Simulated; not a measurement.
# Magnetic orders of KCoF₃

KCoF₃, cubic, space group Pm3̄m (No. 221); a = 4.071 Å. Several collinear patterns were run to self-consistency, and a Heisenberg model was made from the exchange couplings of one of them. Level: PBEsol+U, with U = 2.1 eV on Co d.

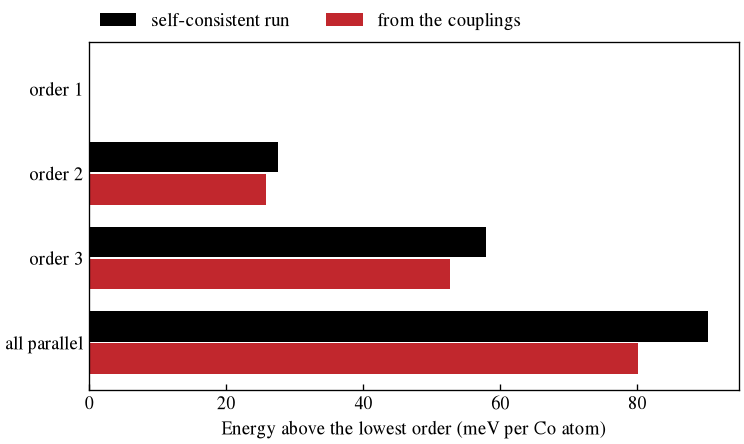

The table tells how many Co neighbours at a given distance are antiparallel, for the strongest couplings that tell these orders apart (J in meV). Turning one neighbour from parallel to antiparallel adds 2J to the energy per atom.

```
       order  of 6 at 4.07 Å (J = −6.68)  of 12 at 5.76 Å (J = −0.05)  self-consistent (meV)  from couplings (meV)
     order 1                           6                            0                   0.00                  0.00
     order 2                           4                            8                   27.7                  25.9
     order 3                           2                            8                   58.0                  52.7
all parallel                           0                            0                   90.4                  80.2
```

Of the four collinear orders, order 1 is lowest, 27.7 meV under order 2. By the couplings that comes mainly from the neighbours at 4.07 Å, of which 6 point the other way in order 1 and 4 in order 2. The parallel order costs the most, 90.4 meV. Other patterns weren't tried. The couplings were taken from small rotations of the moments in the lowest state alone, yet they place the other orders to within 10.2 meV. The measured Néel temperature is about 117 K (PMC9892507).

Unless a measurement is named, the values are calculated.

Measured cost of the runs behind these results (PBEsol+U, spin-polarised, KCoF3, cutoff 420 eV), all on 4 threads of Arm Neoverse N1, shared host:

| run | atoms | k-mesh | wall time |
| --- | --- | --- | --- |
| SCF | 5 | 8×8×8 | 94 s |
| SCF | 10 | 4×8×8 | 22 s |
| SCF | 10 | 8×8×4 | 33 s |
| SCF | 10 | 8×4×8 | 54 s |
| SCF, exchange couplings and bands, from a saved state | 10 | 4×8×8 | 24 min |

Each time is that of one step. Some steps read the files of earlier runs, which need not all be listed here.
